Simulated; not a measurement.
# Light absorbed by a sheet of HfS₂

A sheet of HfS₂, a = 3.654 Å in the plane. Its cell was built from a single layer of TiS₂, with all Ti replaced by Hf. The program computed the response with PBE, for independent particles, on a mesh of 18 × 18 × 1 k-points, with Gaussian lines of 0.17 eV full width. The curve is for a free sheet in a vacuum, with light falling on it at a right angle.

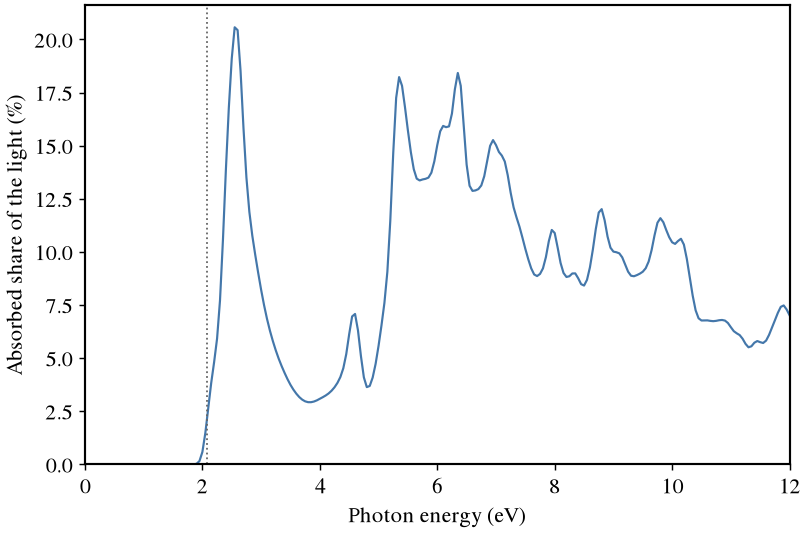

The dotted line marks the smallest vertical gap on the mesh, 2.07 eV. In the range drawn absorption is strongest at 2.5 eV, where the sheet takes up 20.6 % of the light. At 3 eV it absorbs 8.2 %.

The attraction between electron and hole, which binds excitons especially strongly in sheets, is left out. Local fields are left out too. The smallest gap of all, 1.35 eV on the mesh, is indirect; the weak absorption that sets in there needs phonons and is missing here. PBE as a rule gives too small a gap, while the missing spin–orbit coupling, sizeable for Hf, as a rule widens it.

The run (SCF and optical response, PBE, HfS2, 3 atoms, k-mesh 7×7×1, cutoff 420 eV, dense mesh 18×18×1) took 25 s on 4 threads of AMD EPYC 9R45 (Zen 5), shared host.
